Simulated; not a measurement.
## Geometry relaxation, with input and output: C (part 1 of 2)

C (slab, 22 atoms in the cell), computed with DFT PBE, scalar-relativistic, plane waves, PAW, no spin polarisation.

The structure derives from an entry of the Crystallography Open Database. The input holds or restrains some coordinates. Forces given for the steps count only the free coordinates. It belongs to a series of runs on one base structure; here: clean surface, atoms relaxed.

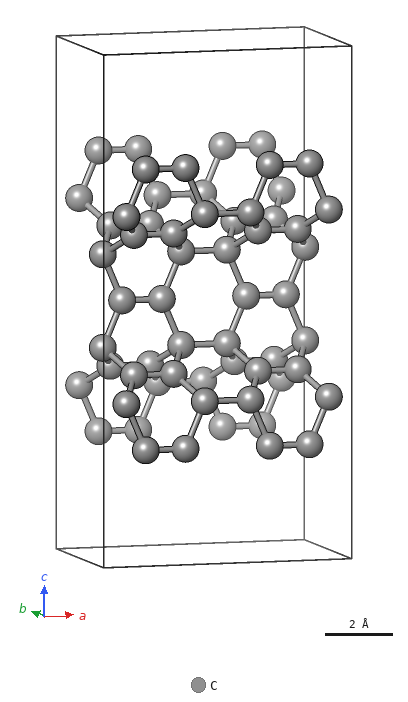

*The structure as given in the input (ball-and-stick view of the 2 × 1 repeat of the cell, with the vacuum cut short, seen slightly off an axis). An atom can appear more than once, as a periodic image.*

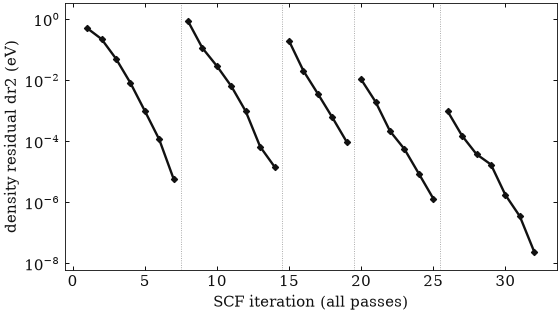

*Convergence of the self-consistent field: density residual dr2 against the SCF iteration. The dotted lines part the SCF passes of the relaxation: geometry steps, rejected trials and re-solves on a re-selected basis.*

The 5 passes take 5 to 7 iterations each, 32 in all.

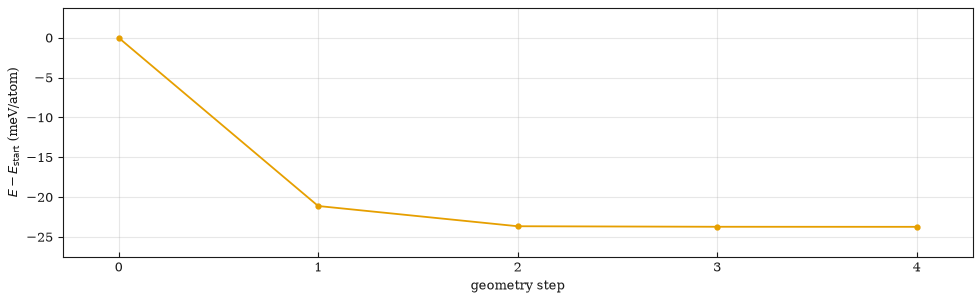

*Progress of the restrained relaxation, step by step (the first geometry is step 0 here and step 1 in the log).*

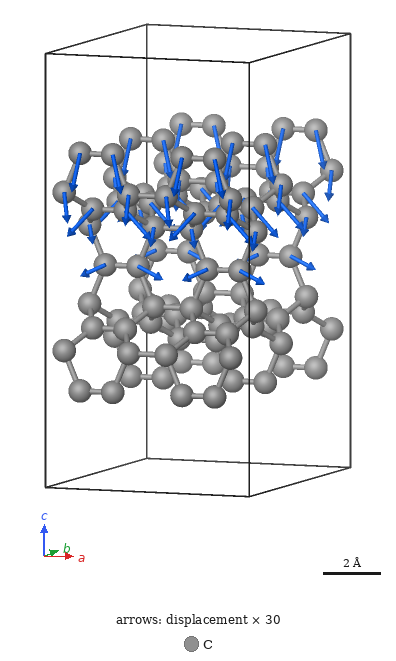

*The starting structure with the displacements as blue arrows, magnified 30 times (ball-and-stick view of the 2 × 2 repeat of the cell, with the vacuum cut short, seen slightly off an axis).*

The largest moves, 0.048 Å, are those of C15, C16, C17, C18, C21 and C22. The cell doesn't change. Among the contacts that change: C11–C12 1.242 → 1.306 Å, C10–C12 1.536 → 1.510 Å, C21–C22 1.242 → 1.263 Å, C13–C15 1.536 → 1.516 Å. Among the angles that change: C14–C18–C20 133.6° → 136.1°. The energy falls by 23.7 meV per atom in 4 geometry steps. Largest force component: 5.2 eV/Å at the start, 0.023 eV/Å at the end. (Atoms are counted from 1 in the order of the input.)

These pictures come from the run below.

**Input file**
```yaml
crystal:
  lattice:
    - [3.88, 0.0, 0.0]
    - [0.0, 4.88999817, 0.0]
    - [0.0, 0.0, 28.4697255205]
  atoms:
    - { symbol: C, position: [0.66, 0.0, 0.351250313] }
    - { symbol: C, position: [0.34, 0.0, 0.351250313] }
    - { symbol: C, position: [0.816, 0.0, 0.400833542] }
    - { symbol: C, position: [0.184, 0.0, 0.400833542] }
    - { symbol: C, position: [0.66, 0.75, 0.4256251565] }
    - { symbol: C, position: [0.66, 0.25, 0.4256251565] }
    - { symbol: C, position: [0.34, 0.75, 0.4256251565] }
    - { symbol: C, position: [0.34, 0.25, 0.4256251565] }
    - { symbol: C, position: [0.816, 0.5, 0.450416771] }
    - { symbol: C, position: [0.184, 0.5, 0.450416771] }
    - { symbol: C, position: [0.66, 0.5, 0.5] }
    - { symbol: C, position: [0.34, 0.5, 0.5] }
    - { symbol: C, position: [0.816, 0.5, 0.549583229] }
    - { symbol: C, position: [0.184, 0.5, 0.549583229] }
    - { symbol: C, position: [0.66, 0.25, 0.5743748435] }
    - { symbol: C, position: [0.66, 0.75, 0.5743748435] }
    - { symbol: C, position: [0.34, 0.25, 0.5743748435] }
    - { symbol: C, position: [0.34, 0.75, 0.5743748435] }
    - { symbol: C, position: [0.816, 0.0, 0.599166458] }
    - { symbol: C, position: [0.184, 0.0, 0.599166458] }
    - { symbol: C, position: [0.66, 0.0, 0.648749687] }
    - { symbol: C, position: [0.34, 0.0, 0.648749687] }
basis:
  ecutwfc: 600.0
  fft_grid_basis: typed
kpoints:
  mp_grid: { grid: [7, 5, 1] }
hamiltonian:
  xc: pbe
  pseudopotentials: { kind: paw }
scf:
  occupations: { method: gaussian, width: 0.1 }
output:
  forces: true
  eigenvalues: true
efield:
  axis: 3
  dipole_correction: true
  ramp_width: 0.04
relax:
  adjacent_minimum: "off"
  f_tol: 0.04
  max_steps: 40
  constraints: [{ sites: [0, 1, 2, 3, 4, 5, 6, 7, 8, 9] }]
```

Launched with:
```bash
dft run input.yaml --threads 2 --pin off --max-ram 4423MiB --backend cpu --events-out ev --progress --plain --runs-dir out
```

**Output**
```
Engine: dft, aarch64-unknown-linux-gnu
Pseudopotentials: kind: paw
Pseudopotential: C, paw, valence charge 4, recommended cutoff 420 eV (normal), C.paw
Functional definition: PBE
  parameter kappa = 0.804
  parameter beta = 0.06672455060314922
  exchange = pbe_x(kappa = kappa, mu = beta*pi^2/3)
  correlation = pbe_c(beta = beta)
Crystal: 22 atoms, lattice volume = 540.162 Å³
Basis set: ecut = 600 eV, 18077 PW (Γ), exchange–correlation on 64×80×480 points (8 copies of the dense FFT grid, shifted against one another)
Bands: 66, of which v1, the nominal top of the filled ones, is band 44 counted from 1 (43 counted from 0)
Symmetry: 4 space group operations
k-points: 12 of 35
Non-local potential: C, projectors of the file, l = 0: 2, l = 1: 2, l = 2: 1
PAW form: soft (Blöchl's): semilocal exchange-correlation on the pseudo side does not see the compensation charge
PAW one-centre angular grid: C, 110 points (default); XC on 64 Gauss nodes
Initial density: superposition of atomic densities (neutral atoms: chi_scale 0, normalization atom), corrected by the library's trained network
Initial wavefunctions: pseudopotential atomic-orbital guess
Functional: x = pbe(κ = 0.804, μ = 0.2195149727645171), c = pbe(β = 0.06672455060314922)
SCF iter   1: F=—  HF=-5496.654729 eV  |F-HF|=—  |Δ(HF+E_count)|=         —  Δρ=9.04e-3  dr2=5.02e-1  ethr=1.77e-3  p=-0.000 e·Å  D=-4.02e-14 V/Å  ΔV_dip=0.00 eV  dr2_dipole=2.02e-7  V_vac-E_F(+/−)=6.69/6.69 eV  ⟨swp⟩=12.9  Hψ=5664  notcnv=0  defer=104
efield: sawtooth ramp at fractional position 0.9800 (placed from the atoms, in the widest stretch of the axis that holds none; the zero of the levels goes with the place), width 0.0400; the density the first Hamiltonian is built on has a dipole p = -0.000 e·Å; the dipole correction subtracts the counter field D = -4.02e-14 V/Å, which shifts the + side's vacuum level by +0.00 eV against the − side's; the planar-averaged density in the ramp window peaks in size at 1.6e-6 e/Å³
preconditioner: auto → LDOS  [metal: Δε(μ)=0.044 eV  Ē_g=14.261 eV  σ=0.100 eV  W_gap=0.24  n_scr=70 (ndim 8)  ℏωp=15.0 eV  f_vac=0.626  D(μ)=3.76/eV (n_scr^D=10)  β→1.0]
SCF iter   2: F=—  HF=-5496.659790 eV  |F-HF|=—  |Δ(HF+E_count)|=   5.06e-3  Δρ=5.10e-3  dr2=2.21e-1  ethr=5.70e-4  p=0.000 e·Å  D=1.70e-5 V/Å  ΔV_dip=-0.00 eV  dr2_dipole=1.31e-7  V_vac-E_F(+/−)=6.57/6.57 eV  ⟨swp⟩=2.6  Hψ=1592  notcnv=0  defer=177
SCF iter   3: F=—  HF=-5496.611231 eV  |F-HF|=—  |Δ(HF+E_count)|=   4.86e-2  Δρ=2.44e-3  dr2=5.04e-2  ethr=2.51e-4  p=0.000 e·Å  D=6.10e-6 V/Å  ΔV_dip=-0.00 eV  dr2_dipole=3.01e-8  V_vac-E_F(+/−)=6.62/6.62 eV  ⟨swp⟩=2.1  Hψ=1217  notcnv=0  defer=177
SCF iter   4: F=—  HF=-5496.602579 eV  |F-HF|=—  |Δ(HF+E_count)|=   8.65e-3  Δρ=7.60e-4  dr2=8.13e-3  ethr=5.73e-5  p=0.000 e·Å  D=3.78e-6 V/Å  ΔV_dip=-0.00 eV  dr2_dipole=1.58e-8  V_vac-E_F(+/−)=6.62/6.62 eV  ⟨swp⟩=2.1  Hψ=1169  notcnv=0  defer=173
SCF iter   5: F=—  HF=-5496.601761 eV  |F-HF|=—  |Δ(HF+E_count)|=   8.18e-4  Δρ=2.53e-4  dr2=9.82e-4  ethr=9.24e-6  p=0.000 e·Å  D=2.26e-6 V/Å  ΔV_dip=-0.00 eV  dr2_dipole=1.43e-9  V_vac-E_F(+/−)=6.61/6.61 eV  ⟨swp⟩=2.3  Hψ=1128  notcnv=0  defer=173
SCF iter   6: F=—  HF=-5496.601738 eV  |F-HF|=—  |Δ(HF+E_count)|=   2.30e-5  Δρ=8.66e-5  dr2=1.14e-4  ethr=1.12e-6  p=0.000 e·Å  D=6.89e-7 V/Å  ΔV_dip=-0.00 eV  dr2_dipole=3.34e-10  V_vac-E_F(+/−)=6.61/6.61 eV  ⟨swp⟩=2.9  Hψ=1179  notcnv=0  defer=173
SCF iter   7: F=-5496.601749 eV  HF=-5496.601747 eV  |F-HF|=2.45e-6  |Δ(HF+E_count)|=   8.59e-6  Δρ=2.34e-5  dr2=5.78e-6  ethr=4.55e-8  p=0.000 e·Å  D=2.29e-8 V/Å  ΔV_dip=-0.00 eV  dr2_dipole=1.71e-10  V_vac-E_F(+/−)=6.61/6.61 eV  ⟨swp⟩=22.5  Hψ=5881  notcnv=0
SCF 1 converged in 7 iterations: F = -5496.601749 eV  dr2 = 5.78e-6
  greatest PAW one-centre occupation: 0.694 electrons in one spin orbital (limit 2), on the C atom at site 11 (counted from 0), in its partial waves of l = 0
relax step   1: F+E_penalty+E_count = -5496.60174898 eV  Δ(F+E_penalty+E_count) = +0.000e0 eV  max|allowed force component| = 5.246e0 eV/Å  Δτ_max = 0.0000 Å  (7 SCF iters, dr2 threshold 4.00e-5 eV, accepted)
Initial density: handed on by an earlier stage of this run
Initial wavefunctions: those handed on with the density
iter 1 solved again at ethr=9.68e-4 eV; its pass at ethr=3.10e-3 eV (dr2=8.52e-1 eV) is discarded
SCF iter   1: F=—  HF=-5497.156934 eV  |F-HF|=—  |Δ(HF+E_count)|=         —  Δρ=7.36e-3  dr2=8.43e-1  ethr=9.68e-4  p=0.000 e·Å  D=2.35e-8 V/Å  ΔV_dip=-0.00 eV  dr2_dipole=9.98e-2  V_vac-E_F(+/−)=6.52/6.52 eV  ⟨swp⟩=1.0  Hψ=2316  notcnv=0  defer=176
efield: sawtooth ramp at fractional position 0.9800 (handed on by an earlier solve), width 0.0400; the density the first Hamiltonian is built on has a dipole p = 0.000 e·Å; the dipole correction subtracts the counter field D = 2.35e-8 V/Å, which shifts the + side's vacuum level by -0.00 eV against the − side's; the planar-averaged density in the ramp window peaks in size at 1.4e-7 e/Å³
preconditioner: auto → LDOS  [metal: Δε(μ)=0.029 eV  Ē_g=14.105 eV  σ=0.100 eV  W_gap=0.16  n_scr=70 (ndim 8)  ℏωp=15.0 eV  f_vac=0.640  D(μ)=5.83/eV (n_scr^D=22)  β→1.0]
SCF iter   2: F=—  HF=-5497.080948 eV  |F-HF|=—  |Δ(HF+E_count)|=   7.60e-2  Δρ=3.32e-3  dr2=1.11e-1  ethr=9.58e-4  p=-0.000 e·Å  D=-1.33e-4 V/Å  ΔV_dip=0.00 eV  dr2_dipole=1.20e-2  V_vac-E_F(+/−)=6.61/6.61 eV  ⟨swp⟩=2.0  Hψ=1077  notcnv=0  defer=176
SCF iter   3: F=—  HF=-5497.072199 eV  |F-HF|=—  |Δ(HF+E_count)|=   8.75e-3  Δρ=1.77e-3  dr2=2.88e-2  ethr=1.27e-4  p=-0.002 e·Å  D=-5.24e-4 V/Å  ΔV_dip=0.01 eV  dr2_dipole=1.01e-4  V_vac-E_F(+/−)=6.61/6.60 eV  ⟨swp⟩=2.1  Hψ=1242  notcnv=0  defer=176
SCF iter   4: F=—  HF=-5497.066610 eV  |F-HF|=—  |Δ(HF+E_count)|=   5.59e-3  Δρ=5.12e-4  dr2=6.28e-3  ethr=3.28e-5  p=-0.003 e·Å  D=-9.29e-4 V/Å  ΔV_dip=0.03 eV  dr2_dipole=9.15e-5  V_vac-E_F(+/−)=6.63/6.60 eV  ⟨swp⟩=2.0  Hψ=1169  notcnv=0  defer=176
SCF iter   5: F=—  HF=-5497.066432 eV  |F-HF|=—  |Δ(HF+E_count)|=   1.77e-4  Δρ=2.11e-4  dr2=9.45e-4  ethr=7.14e-6  p=-0.004 e·Å  D=-1.36e-3 V/Å  ΔV_dip=0.04 eV  dr2_dipole=3.60e-5  V_vac-E_F(+/−)=6.65/6.61 eV  ⟨swp⟩=2.6  Hψ=985  notcnv=0  defer=176
SCF iter   6: F=—  HF=-5497.066307 eV  |F-HF|=—  |Δ(HF+E_count)|=   1.25e-4  Δρ=8.85e-5  dr2=6.55e-5  ethr=1.07e-6  p=-0.005 e·Å  D=-1.53e-3 V/Å  ΔV_dip=0.04 eV  dr2_dipole=1.17e-7  V_vac-E_F(+/−)=6.65/6.61 eV  ⟨swp⟩=2.6  Hψ=1054  notcnv=0  defer=176
SCF iter   7: F=-5497.066343 eV  HF=-5497.066337 eV  |F-HF|=6.56e-6  |Δ(HF+E_count)|=   2.94e-5  Δρ=4.80e-5  dr2=1.44e-5  ethr=7.44e-8  p=-0.005 e·Å  D=-1.57e-3 V/Å  ΔV_dip=0.04 eV  dr2_dipole=1.56e-7  V_vac-E_F(+/−)=6.66/6.61 eV  ⟨swp⟩=17.9  Hψ=5090  notcnv=0
SCF 2 converged in 7 iterations: F = -5497.066343 eV  dr2 = 1.44e-5
  greatest PAW one-centre occupation: 0.693 electrons in one spin orbital (limit 2), on the C atom at site 7 (counted from 0), in its partial waves of l = 0
relax step   2: F+E_penalty+E_count = -5497.06634327 eV  Δ(F+E_penalty+E_count) = -4.646e-1 eV  max|allowed force component| = 1.436e0 eV/Å  Δτ_max = 0.0247 Å  (7 SCF iters, dr2 threshold 1.00e-4 eV, accepted)
iter 1 solved again at ethr=2.29e-4 eV; its pass at ethr=3.10e-3 eV (dr2=2.01e-1 eV) is discarded
SCF iter   1: F=—  HF=-5497.146328 eV  |F-HF|=—  |Δ(HF+E_count)|=         —  Δρ=4.16e-3  dr2=1.92e-1  ethr=2.29e-4  p=-0.005 e·Å  D=-1.57e-3 V/Å  ΔV_dip=0.04 eV  dr2_dipole=4.63e-2  V_vac-E_F(+/−)=6.61/6.57 eV  ⟨swp⟩=1.3  Hψ=2013  notcnv=0  defer=175
efield: sawtooth ramp at fractional position 0.9800 (handed on by an earlier solve), width 0.0400; the density the first Hamiltonian is built on has a dipole p = -0.005 e·Å; the dipole correction subtracts the counter field D = -1.57e-3 V/Å, which shifts the + side's vacuum level by +0.04 eV against the − side's; the planar-averaged density in the ramp window peaks in size at 2.2e-7 e/Å³
preconditioner: auto → LDOS  [metal: Δε(μ)=0.053 eV  Ē_g=14.137 eV  σ=0.100 eV  W_gap=0.27  n_scr=70 (ndim 8)  ℏωp=15.0 eV  f_vac=0.640  D(μ)=6.26/eV (n_scr^D=26)  β→1.0]
SCF iter   2: F=—  HF=-5497.122100 eV  |F-HF|=—  |Δ(HF+E_count)|=   2.42e-2  Δρ=1.53e-3  dr2=2.00e-2  ethr=2.18e-4  p=-0.004 e·Å  D=-1.41e-3 V/Å  ΔV_dip=0.04 eV  dr2_dipole=1.44e-3  V_vac-E_F(+/−)=6.65/6.61 eV  ⟨swp⟩=2.0  Hψ=1058  notcnv=0  defer=175
SCF iter   3: F=—  HF=-5497.122528 eV  |F-HF|=—  |Δ(HF+E_count)|=   4.29e-4  Δρ=7.00e-4  dr2=3.55e-3  ethr=2.27e-5  p=-0.006 e·Å  D=-1.94e-3 V/Å  ΔV_dip=0.06 eV  dr2_dipole=1.10e-4  V_vac-E_F(+/−)=6.66/6.61 eV  ⟨swp⟩=2.1  Hψ=1145  notcnv=0  defer=175
SCF iter   4: F=—  HF=-5497.122173 eV  |F-HF|=—  |Δ(HF+E_count)|=   3.55e-4  Δρ=2.33e-4  dr2=6.01e-4  ethr=4.04e-6  p=-0.007 e·Å  D=-2.20e-3 V/Å  ΔV_dip=0.06 eV  dr2_dipole=2.40e-5  V_vac-E_F(+/−)=6.67/6.61 eV  ⟨swp⟩=2.0  Hψ=1184  notcnv=0  defer=176
SCF iter   5: F=-5497.122232 eV  HF=-5497.122266 eV  |F-HF|=3.49e-5  |Δ(HF+E_count)|=   9.31e-5  Δρ=8.68e-5  dr2=9.42e-5  ethr=1.14e-7  p=-0.007 e·Å  D=-2.37e-3 V/Å  ΔV_dip=0.07 eV  dr2_dipole=6.79e-7  V_vac-E_F(+/−)=6.68/6.61 eV  ⟨swp⟩=16.3  Hψ=5497  notcnv=0
SCF 3 converged in 5 iterations: F = -5497.122232 eV  dr2 = 9.42e-5
relax step   3: F+E_penalty+E_count = -5497.12223157 eV  Δ(F+E_penalty+E_count) = -5.589e-2 eV  max|allowed force component| = 1.664e-1 eV/Å  Δτ_max = 0.0265 Å  (5 SCF iters, dr2 threshold 1.00e-4 eV, accepted)
SCF iter   1: F=—  HF=-5497.125743 eV  |F-HF|=—  |Δ(HF+E_count)|=         —  Δρ=1.28e-3  dr2=1.05e-2  ethr=2.92e-4  p=-0.007 e·Å  D=-2.37e-3 V/Å  ΔV_dip=0.07 eV  dr2_dipole=1.99e-3  V_vac-E_F(+/−)=6.67/6.61 eV  ⟨swp⟩=2.0  Hψ=1086  notcnv=0  defer=155
efield: sawtooth ramp at fractional position 0.9800 (handed on by an earlier solve), width 0.0400; the density the first Hamiltonian is built on has a dipole p = -0.007 e·Å; the dipole correction subtracts the counter field D = -2.37e-3 V/Å, which shifts the + side's vacuum level by +0.07 eV against the − side's; the planar-averaged density in the ramp window peaks in size at 1.5e-7 e/Å³
preconditioner: auto → LDOS  [metal: Δε(μ)=0.049 eV  Ē_g=14.151 eV  σ=0.100 eV  W_gap=0.27  n_scr=70 (ndim 8)  ℏωp=15.0 eV  f_vac=0.640  D(μ)=6.42/eV (n_scr^D=26)  β→1.0]
SCF iter   2: F=—  HF=-5497.123810 eV  |F-HF|=—  |Δ(HF+E_count)|=   1.93e-3  Δρ=5.19e-4  dr2=1.94e-3  ethr=1.19e-5  p=-0.008 e·Å  D=-2.81e-3 V/Å  ΔV_dip=0.08 eV  dr2_dipole=9.77e-5  V_vac-E_F(+/−)=6.69/6.61 eV  ⟨swp⟩=2.0  Hψ=1334  notcnv=0  defer=167
SCF iter   3: F=—  HF=-5497.123824 eV  |F-HF|=—  |Δ(HF+E_count)|=   1.42e-5  Δρ=1.80e-4  dr2=2.13e-4  ethr=2.20e-6  p=-0.009 e·Å  D=-2.87e-3 V/Å  ΔV_dip=0.08 eV  dr2_dipole=3.29e-5  V_vac-E_F(+/−)=6.70/6.61 eV  ⟨swp⟩=2.0  Hψ=1043  notcnv=0  defer=167
SCF iter   4: F=—  HF=-5497.123674 eV  |F-HF|=—  |Δ(HF+E_count)|=   1.50e-4  Δρ=8.46e-5  dr2=5.50e-5  ethr=2.42e-7  p=-0.009 e·Å  D=-2.92e-3 V/Å  ΔV_dip=0.08 eV  dr2_dipole=7.66e-6  V_vac-E_F(+/−)=6.70/6.61 eV  ⟨swp⟩=2.0  Hψ=1132  notcnv=0  defer=167
SCF iter   5: F=—  HF=-5497.123687 eV  |F-HF|=—  |Δ(HF+E_count)|=   1.32e-5  Δρ=3.77e-5  dr2=8.58e-6  ethr=6.25e-8  p=-0.009 e·Å  D=-2.95e-3 V/Å  ΔV_dip=0.08 eV  dr2_dipole=1.88e-6  V_vac-E_F(+/−)=6.70/6.62 eV  ⟨swp⟩=2.0  Hψ=983  notcnv=0  defer=167
SCF iter   6: F=-5497.123700 eV  HF=-5497.123699 eV  |F-HF|=6.96e-7  |Δ(HF+E_count)|=   1.19e-5  Δρ=1.45e-5  dr2=1.32e-6  ethr=1.97e-9  p=-0.009 e·Å  D=-2.97e-3 V/Å  ΔV_dip=0.08 eV  dr2_dipole=2.49e-7  V_vac-E_F(+/−)=6.70/6.62 eV  ⟨swp⟩=16.2  Hψ=4777  notcnv=0
SCF 4 converged in 6 iterations: F = -5497.123700 eV  dr2 = 1.32e-6
relax step   4: F+E_penalty+E_count = -5497.12369977 eV  Δ(F+E_penalty+E_count) = -1.468e-3 eV  max|allowed force component| = 7.006e-2 eV/Å  Δτ_max = 0.0106 Å  (6 SCF iters, dr2 threshold 1.73e-6 eV, accepted)
```

Run time: the PBE relaxation behind this (22 atoms in its input) took 6.2 min on 2 threads of Arm Neoverse N1, with a peak memory of 1.4 GiB. The host was shared with other jobs. The program was a development build.
